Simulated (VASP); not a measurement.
# The crystal structure of CoPtO₂

CoPtO₂ (space group C2/m, No. 12); a = 4.921 Å, b = 2.834 Å, c = 6.249 Å and β = 105.6°. This is the relaxed structure, by LDA+U in VASP.

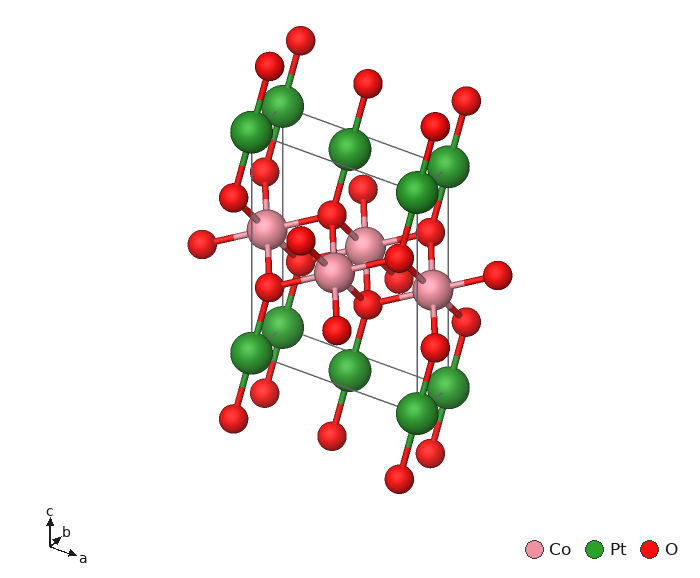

The frame is the conventional cell. Atoms beyond the cell are drawn where they complete the neighbours of those inside.

Around each Co lie six O, at the corners of an octahedron, 1.94 Å away. Each Pt has two O neighbours, 1.97 Å away, in a straight line. The CoO₆ octahedra share edges with one another. Each O is bound to three Co and one Pt. Taken together, the bonds run through the whole crystal in three dimensions.

With 2 formula units in a cell of 83.9 Å³ the density is 11.32 g/cm³. The run says nothing on whether this crystal structure is the stable one.

Measured cost: 12 min on 8 MPI ranks of Intel Xeon 6975P-C (Granite Rapids), shared host (VASP, cell relaxation, LDA+U, spin-polarised, CoPtO2, 8 atoms, k-mesh 8×5×8, cutoff 520 eV).
